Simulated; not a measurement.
# I_S in SrAl₂S₄: formation energy and charge states

I on an S site (I_S) in SrAl₂S₄ (Cccm), in a supercell of 56 atoms. The energies are LDA results of an electronic-structure code, at geometries from PBEsol. Formation energies are given with chemical potentials of the pure elements. For S that is the S-rich limit. Other conditions shift all charge states alike, by an amount that depends on the compounds of I too. The solid line is the lowest formation energy, dotted lines continue each charge state, and the slope is the charge.

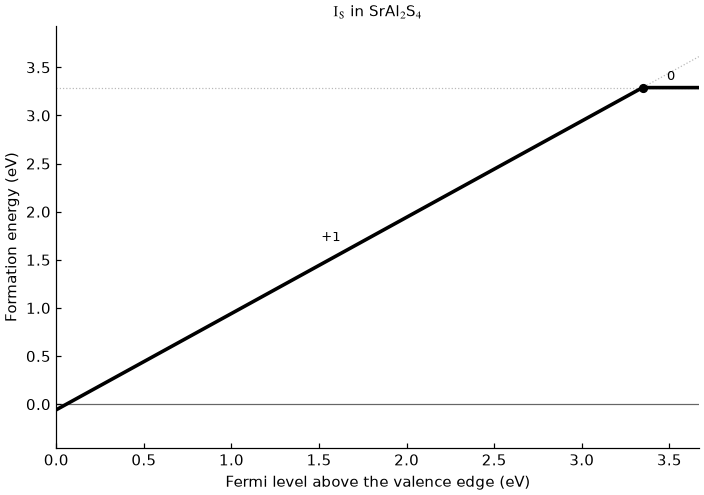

From the valence edge to the conduction edge the lowest charge state goes +1 → 0. The transition level is ε(+1/0) = 3.35 eV above the valence edge. The formation energy is negative below about 0.1 eV; the crystal would take up the defect until the Fermi level leaves that range.

Charge states from +1 to 0 were run. The corrections for finite cell size reach 0.39 eV. LDA gives a gap of 3.67 eV, probably less than the measured one, and it can misplace deep levels by an eV or more. I is taken from the pure element. If one of its compounds is more stable under these conditions, the defect costs more, by the same amount in every charge state. Whether SrAl₂S₄ takes this structure at room conditions isn't tested here.

Values given without a source come from calculations.

Wall times in the study that this comes from, which may hold more runs than are used here, all on 4 threads of Arm Neoverse V1, shared host:

| run | level | formula | atoms | charge | k-mesh | cutoff | wall time |
| --- | --- | --- | --- | --- | --- | --- | --- |
| SCF and fields at the nuclei | LDA, spin-polarised | Sr8Al16S31I | 56 | 0 | 1×1×1 | 420 eV | 59 s |
| SCF | LDA | Sr8Al16S31I | 56 | +1 | 1×1×1 | 420 eV | 24 s |
| SCF | LDA | SrAl2S4 | 28 | 0 | 1×1×2 | 420 eV | 6.3 s |
| SCF and bands | LDA | SrAl2S4 | 14 | 0 | 6×6×3 | 420 eV | 1.8 min |
| place-levels (post-processing) | LDA | Sr8Al16S31I | 56 | 0 | – | – | 0.18 s |

Each time is that of one step. Some steps read the files of earlier runs, which need not all be listed here.
